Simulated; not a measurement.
# FeNi: parallel and opposed starts

Aim: find out whether FeNi carries moments, and which collinear order costs least.

Method: r²SCAN; plane-wave spin-polarised DFT, collinear, default PAW files, self-consistent single point.

## Step 1: Set-up

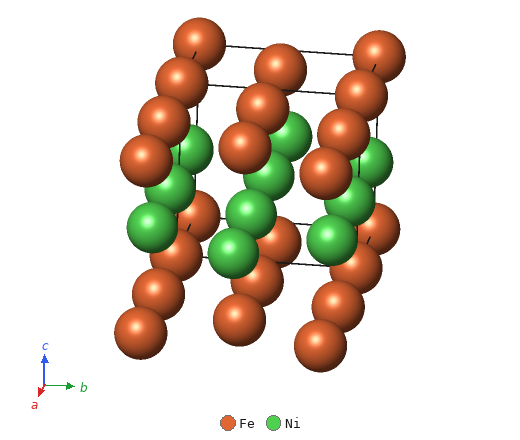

The cell as given, slightly off an axis (iron orange, nickel green). 3×1×1 cells are drawn. This picture shows the conventional cell, with its axes. Some periodic images of atoms are drawn too.

## Step 2: Run 1 (ferro ++)

The first start has every moment pointing the same way.

input.yaml reads:

```yaml
crystal:
  lattice:
    - [1.437016, -1.981312, 0.0]
    - [1.437016, 1.981312, 0.0]
    - [0.0, 0.0, 3.949288]
  atoms:
    - { symbol: Fe, position: [0.0, 0.0, 0.0], spin: 2.8 }
    - { symbol: Ni, position: [0.5, 0.5, 0.5], spin: 1.0 }
magnetization:
  spin_polarized: true
kpoints:
  mp_grid: { grid: [16, 16, 10] }
hamiltonian:
  xc: r2scan
scf:
  occupations: { method: fermi_dirac, width: 0.1 }
  lower_state_search: "off"
checkpoint:
  write: ground.run
  compress: false
  write_wavefunctions: false
  write_every: 100000
```

Command:

```bash
$ dft run input.yaml --threads 2 --pin off --max-ram 5120MiB --backend cpu --events-out ev --progress --plain --runs-dir out
```

Numbers of over 12 decimals in the logs are rounded to 6 here.

Output:

```text
Engine: dft, aarch64-unknown-linux-gnu
Pseudopotentials: kind: paw
Pseudopotential: Fe, paw, valence charge 16, recommended cutoff 500 eV (meta_gga), Fe.paw
Pseudopotential: Ni, paw, valence charge 18, recommended cutoff 500 eV (meta_gga), Ni.paw
Functional definition: r2SCAN
  parameter k0 = 0.174
  parameter k1 = 0.065
  parameter a1 = 4.9479
  exchange = r2scan_x(k0 = k0, k1 = k1, a1 = a1)
  correlation = r2scan_c
Crystal: 2 atoms, lattice volume = 22.489 Å³
Basis set: ecut = 500 eV, 585 PW (Γ), exchange–correlation on 72×72×120 points (64 copies of the dense FFT grid, shifted against one another)
Bands: 23, of which v1, the nominal top of the filled ones, is band 17 counted from 1 (16 counted from 0)
Symmetry: 8 space group operations
Space group: Cmmm (ITA 65), of the structure as read, at distance tolerance 2.8e-5 Å
Magnetic group: BNS 65.481 (UNI 579), of the structure as read, at distance tolerance 2.8e-5 Å
k-points: 438 of 2560
Non-local potential: Fe, projectors of the file, l = 0: 3, l = 1: 2, l = 2: 3, l = 3: 1
Non-local potential: Ni, projectors of the file, l = 0: 3, l = 1: 2, l = 2: 3, l = 3: 1
PAW form: soft (Blöchl's): semilocal exchange-correlation on the pseudo side does not see the compensation charge
PAW frozen core: Fe, regenerated for the run's functional (the file was generated under x = pbe(κ = 0.804, μ = 0.219515), c = pbe(β = 0.066725))
PAW frozen core: Ni, regenerated for the run's functional (the file was generated under x = pbe(κ = 0.804, μ = 0.219515), c = pbe(β = 0.066725))
PAW one-centre angular grid: Fe, 590 points (default); XC on 160 Gauss nodes
PAW one-centre angular grid: Ni, 590 points (default); XC on 160 Gauss nodes
Initial density: superposition of atomic densities (chi_scale 0.1, normalization cell)
Starting moments: Σ|m| = 3.8 μB on 2 of 2 sites
Initial wavefunctions: pseudopotential atomic-orbital guess
Functional: x = r2scan, c = r2scan; τ floored in thin density (d = 2e-4 eV/Å³)
SCF iter   1: F=-10328.199358 eV  HF=-10330.723387 eV  |F-HF|=2.52e0  |Δ(HF+E_count)|=         —  Δρ=1.13e-1 (↑2.68e-2 ↓1.13e-1)  dr2=3.60e0  dr2_τ=2.88e-2  dr2_m=4.76e-1  M=3.506 μB ∫|m|=3.590 μB  β_m=0.30  ethr=3.10e-3  ⟨swp⟩=5.5  Hψ=79824  notcnv=0
preconditioner: auto → none  [metal: Δε(μ)=0.001 eV  Ē_g=9.901 eV  σ=0.100 eV  W_gap=0.00  n_scr=6 (ndim 8)  ℏωp=33.2 eV  f_vac=0.000  D(μ)=1.69/eV (n_scr^D=22)  sad-step TF]
SCF iter   2: F=-10329.072209 eV  HF=-10331.034015 eV  |F-HF|=1.96e0  |Δ(HF+E_count)|=   3.11e-1  Δρ=7.35e-2 (↑4.15e-2 ↓7.35e-2)  dr2=2.01e0  dr2_τ=6.21e-3  dr2_m=1.84e-1  M=3.574 μB ∫|m|=3.708 μB  β_m=1.00  ethr=3.10e-3  ⟨swp⟩=3.7  Hψ=48180  notcnv=0  defer=179  κ⁻¹=1.0e0(r=1)
SCF iter   3: F=-10331.086118 eV  HF=-10330.997560 eV  |F-HF|=8.86e-2  |Δ(HF+E_count)|=   3.65e-2  Δρ=4.62e-2 (↑1.87e-2 ↓4.62e-2)  dr2=2.19e-1  dr2_τ=2.85e-3  dr2_m=1.91e-1  M=3.485 μB ∫|m|=3.809 μB  β_m=0.30  ethr=3.10e-3  ⟨swp⟩=3.5  Hψ=40090  notcnv=0  defer=175  κ⁻¹=2.2e-3(r=2)
SCF iter   4: F=-10331.138617 eV  HF=-10331.110361 eV  |F-HF|=2.83e-2  |Δ(HF+E_count)|=   1.13e-1  Δρ=3.49e-2 (↑1.32e-2 ↓3.49e-2)  dr2=1.44e-1  dr2_τ=1.76e-3  dr2_m=1.05e-1  M=3.502 μB ∫|m|=3.846 μB  β_m=0.30  ethr=6.45e-4  ⟨swp⟩=2.1  Hψ=33900  notcnv=0  defer=164  κ⁻¹=1.2e-4(r=3)
SCF iter   5: F=-10331.234325 eV  HF=-10331.172096 eV  |F-HF|=6.22e-2  |Δ(HF+E_count)|=   6.17e-2  Δρ=1.59e-2 (↑1.59e-2 ↓1.01e-2)  dr2=9.11e-3  dr2_τ=4.85e-4  dr2_m=3.28e-2  M=3.518 μB ∫|m|=3.888 μB  β_m=0.30  ethr=4.22e-4  ⟨swp⟩=2.4  Hψ=29154  notcnv=0  defer=163  κ⁻¹=1.7e-5(r=4)
SCF iter   6: F=-10331.244468 eV  HF=-10331.208060 eV  |F-HF|=3.64e-2  |Δ(HF+E_count)|=   3.60e-2  Δρ=1.21e-2 (↑1.05e-2 ↓1.21e-2)  dr2=2.07e-3  dr2_τ=3.77e-4  dr2_m=2.55e-2  M=3.526 μB ∫|m|=3.913 μB  β_m=1.20  ethr=2.68e-5  ⟨swp⟩=2.1  Hψ=43092  notcnv=0  defer=158
Mixer restart at iter 6: flushing history
spin-set hold released at iteration 6 (site moments contracting): the magnetisation degrees of freedom join the quasi-Newton model from the next iteration; the mixer history was flushed
SCF iter   7: F=-10331.241017 eV  HF=-10331.207309 eV  |F-HF|=3.37e-2  |Δ(HF+E_count)|=   7.51e-4  Δρ=7.70e-3 (↑2.02e-3 ↓7.70e-3)  dr2=1.11e-2  dr2_τ=5.43e-5  dr2_m=3.12e-3  M=3.530 μB ∫|m|=3.969 μB  β_m=1.20  ethr=6.09e-6  ⟨swp⟩=2.0  Hψ=43097  notcnv=0  defer=158  κ⁻¹=1.0e0(r=1)
SCF iter   8: F=-10331.222880 eV  HF=-10331.222151 eV  |F-HF|=7.29e-4  |Δ(HF+E_count)|=   1.48e-2  Δρ=9.44e-3 (↑2.76e-3 ↓9.44e-3)  dr2=3.22e-2  dr2_τ=7.83e-5  dr2_m=2.61e-3  M=3.528 μB ∫|m|=3.973 μB  β_m=1.20  ethr=6.09e-6  ⟨swp⟩=2.2  Hψ=44932  notcnv=0  defer=155  κ⁻¹=1.1e-1(r=2)
SCF iter   9: F=-10331.251728 eV  HF=-10331.229843 eV  |F-HF|=2.19e-2  |Δ(HF+E_count)|=   7.69e-3  Δρ=2.00e-3 (↑1.62e-3 ↓2.00e-3)  dr2=8.02e-4  dr2_τ=1.02e-5  dr2_m=1.66e-4  M=3.535 μB ∫|m|=3.988 μB  β_m=1.20  ethr=6.09e-6  ⟨swp⟩=2.1  Hψ=37450  notcnv=0  defer=156  κ⁻¹=1.0e-3(r=3)
SCF iter  10: F=-10331.253390 eV  HF=-10331.245211 eV  |F-HF|=8.18e-3  |Δ(HF+E_count)|=   1.54e-2  Δρ=1.12e-3 (↑9.32e-4 ↓1.12e-3)  dr2=2.03e-4  dr2_τ=5.27e-6  dr2_m=3.80e-5  M=3.545 μB ∫|m|=4.006 μB  β_m=1.20  ethr=2.36e-6  ⟨swp⟩=2.1  Hψ=38885  notcnv=0  defer=156  κ⁻¹=1.9e-4(r=4)
SCF iter  11: F=-10331.254225 eV  HF=-10331.254126 eV  |F-HF|=9.85e-5  |Δ(HF+E_count)|=   8.91e-3  Δρ=4.88e-4 (↑2.57e-4 ↓4.88e-4)  dr2=4.89e-5  dr2_τ=3.60e-7  dr2_m=5.89e-6  M=3.561 μB ∫|m|=4.032 μB  β_m=1.20  ethr=5.97e-7  ⟨swp⟩=2.1  Hψ=40222  notcnv=0  defer=156  κ⁻¹=3.4e-5(r=5)
SCF iter  12: F=-10331.254260 eV  HF=-10331.254171 eV  |F-HF|=8.88e-5  |Δ(HF+E_count)|=   4.45e-5  Δρ=3.71e-4 (↑1.46e-4 ↓3.71e-4)  dr2=2.83e-5  dr2_τ=1.68e-7  dr2_m=4.60e-6  M=3.564 μB ∫|m|=4.036 μB  β_m=1.20  ethr=1.44e-7  ⟨swp⟩=2.0  Hψ=34528  notcnv=0  defer=155  κ⁻¹=8.2e-6(r=6)
SCF iter  13: F=-10331.254287 eV  HF=-10331.254252 eV  |F-HF|=3.44e-5  |Δ(HF+E_count)|=   8.16e-5  Δρ=1.17e-4 (↑7.56e-5 ↓1.17e-4)  dr2=2.09e-6  dr2_τ=2.51e-8  dr2_m=3.60e-7  M=3.565 μB ∫|m|=4.038 μB  β_m=1.20  ethr=8.32e-8  ⟨swp⟩=2.1  Hψ=32611  notcnv=0  defer=155  κ⁻¹=1.9e-6(r=7)
SCF iter  14: F=-10331.254290 eV  HF=-10331.254286 eV  |F-HF|=4.66e-6  |Δ(HF+E_count)|=   3.32e-5  Δρ=6.47e-5 (↑5.70e-5 ↓6.47e-5)  dr2=1.31e-6  dr2_τ=1.22e-8  dr2_m=1.71e-8  M=3.565 μB ∫|m|=4.038 μB  β_m=1.20  ethr=6.15e-9  ⟨swp⟩=2.2  Hψ=35050  notcnv=0  defer=155  κ⁻¹=6.4e-7(r=8)
SCF iter  15: F=-10331.254292 eV  HF=-10331.254291 eV  |F-HF|=3.83e-7  |Δ(HF+E_count)|=   5.89e-6  Δρ=2.08e-5 (↑2.08e-5 ↓2.05e-5)  dr2=1.93e-7  dr2_τ=2.49e-9  dr2_m=3.40e-9  M=3.565 μB ∫|m|=4.039 μB  β_m=1.20  ethr=3.84e-9  ⟨swp⟩=2.0  Hψ=34883  notcnv=0  defer=155  κ⁻¹=2.2e-7(r=8)
SCF iter  16: F=-10331.254292 eV  HF=-10331.254292 eV  |F-HF|=2.80e-7  |Δ(HF+E_count)|=   2.80e-7  Δρ=1.06e-5 (↑7.31e-6 ↓1.06e-5)  dr2=1.62e-8  dr2_τ=2.81e-10  dr2_m=3.44e-9  M=3.565 μB ∫|m|=4.039 μB  β_m=1.20  ethr=2.94e-10  ⟨swp⟩=3.1  Hψ=52397  notcnv=0  κ⁻¹=1.4e-7(r=8)
SCF iter  17: F=-10331.254292 eV  HF=-10331.254292 eV  |F-HF|=7.01e-8  |Δ(HF+E_count)|=   2.40e-7  Δρ=7.89e-6 (↑4.05e-6 ↓7.89e-6)  dr2=1.11e-8  dr2_τ=1.04e-10  dr2_m=1.80e-9  M=3.565 μB ∫|m|=4.039 μB  β_m=1.20  ethr=4.76e-11  ⟨swp⟩=3.3  Hψ=54370  notcnv=0  κ⁻¹=4.0e-6(r=8)
SCF iter  18: F=-10331.254292 eV  HF=-10331.254292 eV  |F-HF|=6.81e-9  |Δ(HF+E_count)|=   7.59e-8  Δρ=5.24e-6 (↑2.45e-6 ↓5.24e-6)  dr2=8.69e-9  dr2_τ=3.18e-11  dr2_m=5.38e-10  M=3.565 μB ∫|m|=4.039 μB  ethr=3.27e-11  ⟨swp⟩=3.7  Hψ=55446  notcnv=0
SCF 1 converged in 18 iterations: F = -10331.254292 eV  dr2 = 8.69e-9
  greatest PAW one-centre occupation: 1.005 electrons in one spin orbital (limit 2), on the Fe atom at site 0 (counted from 0), in its partial waves of l = 1
this state was not tested for a lower state beside it, because the mixer in use, unlike msr1, does not test its closes by its own steps (another_mixer; see scf.mixing.algorithm and scf.lower_state_search)
SCF converged after 18 iterations
Magnetization: 3.5652 μB (18.7826 up, 15.2174 down)
Absolute magnetization: 4.0394 μB (∫|ρ↑−ρ↓|, with the PAW one-centre terms)
Spin contamination: 0.1439 ħ² per cell (⟨S²⟩ above its minimum at these occupations)
Per-site moments (μB) at R_I (Å): [(2.940158, 1.007398), (0.805453, 1.007398)]
Free energy (F): -10331.254292 eV
Harris-Foulkes:  -10331.254292 eV  (|F-HF|=6.81e-9)
Internal energy: -10331.200854 eV  (E = F + TS)
E sigma→0 (E₀):  -10331.227573 eV
Entropy (-TS):   -0.053438 eV (-26.719 meV/atom)
Fermi energy:    18.346657 eV
--- Per-component energies (eV) ---
  E_band       = -551.023306
  E_kinetic    = 630.091469
  E_local      = -5573.803200  (includes V_loc(G=0)·N_el)
  E_nonlocal   = 863.878527
  E_hartree    = 2337.494815
  E_xc         = -191.651418
  E_vxc        = -284.660030  (∫ρ·V_xc dr)
  E_paw        = -3023.518448  (= ΣΔE_a)
  E_vpaw       = -882.352193  (= ΣTr[D̂ρ^β])
  E_aug_tail   = 0.000506  (compensation charges beyond the density's cutoff)
  E_vtau       = 20.830249  (kinetic-family band-sum trace: ∫τ·v_τ [+ j·A + Jᵃ·Aᵃ] dr)
  E_ewald      = -5373.103561
  E_core_change = -0.589544  (= ΣΔE_core)
  E_smearing   = -0.053438  (= −TS)
  E_closure    = 0.000000  (closes the sum)
  Σ components = -10331.254292   (vs F -10331.254292, Δ=0.00e0)
```

Wall time 53 s (2 threads of Arm Neoverse V1, shared host); peak memory 0.67 GiB.

Site moment by atom:

| atom | site moment (μB) |
| --- | --- |
| Fe1 | 2.94 |
| Ni2 | 0.81 |

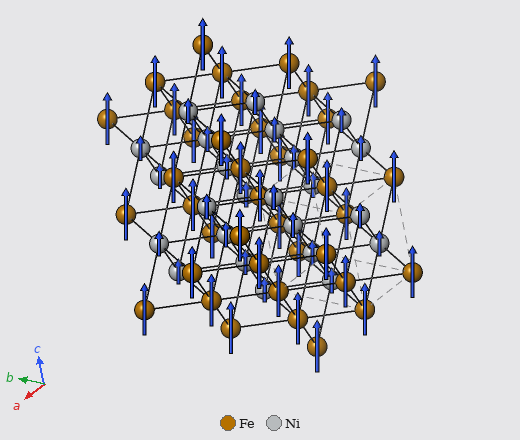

Site moment as arrows, the longest 2.94 μB. Up and down stand for the sign. Arrows give size and sign along the axis of quantisation, drawn up and down the page. Each arrow also spans its atom, so small moments look longer than they are. 2×2×2 conventional cells are drawn. Some periodic images of atoms are drawn too.

The run ends ferromagnetic, with moments up to 2.94 μB.

## Step 3: Start 2: antiferro q=(0,0,1/2) +−+−

Wavevectors q are in fractions of the reciprocal vectors of the first cell as typed.

Now an order with opposed moments, at the same cutoff and smearing.

The cell is doubled to 4 atoms to hold this order.

input.yaml, the sections that differ from step 2:

```yaml
crystal:
  lattice:
    - [1.437016, -1.981312, 0.0]
    - [1.437016, 1.981312, 0.0]
    - [0.0, 0.0, 7.898576]
  atoms:
    - { symbol: Fe, position: [0.0, 0.0, 0.0], spin: 2.8 }
    - { symbol: Fe, position: [0.0, 0.0, 0.5], spin: -2.8 }
    - { symbol: Ni, position: [0.5, 0.5, 0.25], spin: 1.0 }
    - { symbol: Ni, position: [0.5, 0.5, 0.75], spin: -1.0 }
kpoints:
  mp_grid: { grid: [16, 16, 5] }
# magnetization, hamiltonian, scf, checkpoint: as in step 2
```

Output:

```text
[...]
Crystal: 4 atoms, lattice volume = 44.977 Å³
Basis set: ecut = 500 eV, 1155 PW (Γ), exchange–correlation on 72×72×240 points (64 copies of the dense FFT grid, shifted against one another)
Bands: 46, of which v1, the nominal top of the filled ones, is band 34 counted from 1 (33 counted from 0)
Symmetry: 4 space group operations
[...]
k-points: 219 of 1280 (time reversal used)
[...]
Starting moments: Σ|m| = 7.6 μB on 4 of 4 sites
Starting magnetic order: antiferromagnet; a translation exchanges its spin sublattices: spin-degenerate at every k-point
[...]
SCF iter   1: F=-20654.774651 eV  HF=-20661.236592 eV  |F-HF|=6.46e0  |Δ(HF+E_count)|=         —  Δρ=9.68e-2 (↑9.68e-2 ↓9.68e-2)  dr2=8.75e0  dr2_τ=6.57e-2  dr2_m=1.70e0  M=0.000 μB ∫|m|=6.792 μB  β_m=0.30  ethr=3.10e-3  ⟨swp⟩=5.8  Hψ=36023  notcnv=0  defer=64
[...]
spin=Collinear: Kerker preconditioning applied to the charge; magnetization (m = ρ↑ − ρ↓) channel mixes plain (no charge-response kernel on spin).
SCF iter   2: F=-20656.520636 eV  HF=-20661.809760 eV  |F-HF|=5.29e0  |Δ(HF+E_count)|=   5.73e-1  Δρ=6.09e-2 (↑6.09e-2 ↓6.09e-2)  dr2=5.18e0  dr2_τ=1.34e-2  dr2_m=1.04e-1  M=0.000 μB ∫|m|=6.820 μB  β_m=0.30  ethr=3.10e-3  ⟨swp⟩=3.1  Hψ=19742  notcnv=0  defer=552  κ⁻¹=1.0e0(r=1)
[...]
SCF iter  23: F=-20662.113245 eV  HF=-20662.113245 eV  |F-HF|=1.59e-8  |Δ(HF+E_count)|=   8.28e-7  Δρ=6.87e-6 (↑6.87e-6 ↓6.87e-6)  dr2=4.83e-8  dr2_τ=2.56e-10  dr2_m=5.77e-9  M=0.000 μB ∫|m|=6.306 μB  ethr=1.06e-10  ⟨swp⟩=4.2  Hψ=33814  notcnv=0
SCF 1 converged in 23 iterations: F = -20662.113245 eV  dr2 = 4.83e-8
[...]
SCF converged after 23 iterations
Magnetization: 0.0000 μB (34.0000 up, 34.0000 down)
Absolute magnetization: 6.3325 μB (∫|ρ↑−ρ↓|, with the PAW one-centre terms)
[...]
Per-site moments (μB) at R_I (Å): [(2.924772, 1.007398), (-2.924772, 1.007398), (6.984717957176437e-5, 1.007398), (-6.984717957181431e-5, 1.007398)]
Free energy (F): -20662.113245 eV
[...]
Internal energy: -20661.986191 eV  (E = F + TS)
E sigma→0 (E₀):  -20662.049718 eV
Entropy (-TS):   -0.127054 eV (-31.764 meV/atom)
Fermi energy:    18.259127 eV
[...]
```

Elapsed: 1.9 min, on 2 threads; peak memory 0.89 GiB; 3.8 min of CPU time.

Site moment by atom:

| atom | site moment (μB) |
| --- | --- |
| Fe1 | 2.92 |
| Fe2 | -2.92 |
| Ni3 | 0.00 |
| Ni4 | 0.00 |

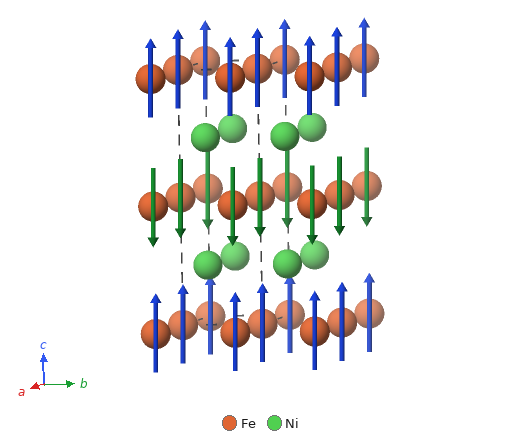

Site moment as arrows, the longest 2.92 μB. Up and down stand for the sign. Arrows give size and sign along the axis of quantisation, drawn up and down the page. The two directions have two colours. 2×2×1 cells are drawn. Some periodic images of atoms are drawn too.

The run ends antiferromagnetic, with moments up to 2.92 μB; some typed moments fell under 0.15 μB, 98.8 meV an atom above the first run in free energy.

[end of part 1 of 2]

[Logs and program files are shortened in this print: banners, set-up blocks, solver, clock and traceback lines can be left out without a mark of their own.]

[Logs are printed without paths, hosts, clocks, repeated set-up lines and the standing remarks that a program may print on its own settings, such as how far it seeks lower states.]

[Hosts, paths, dates, database ids (printed as entryN), source tags and the programs' standing remarks are cut or masked in the printed files.]

[Where a cell is said to come from a database of computed structures, the database is the Materials Project.]
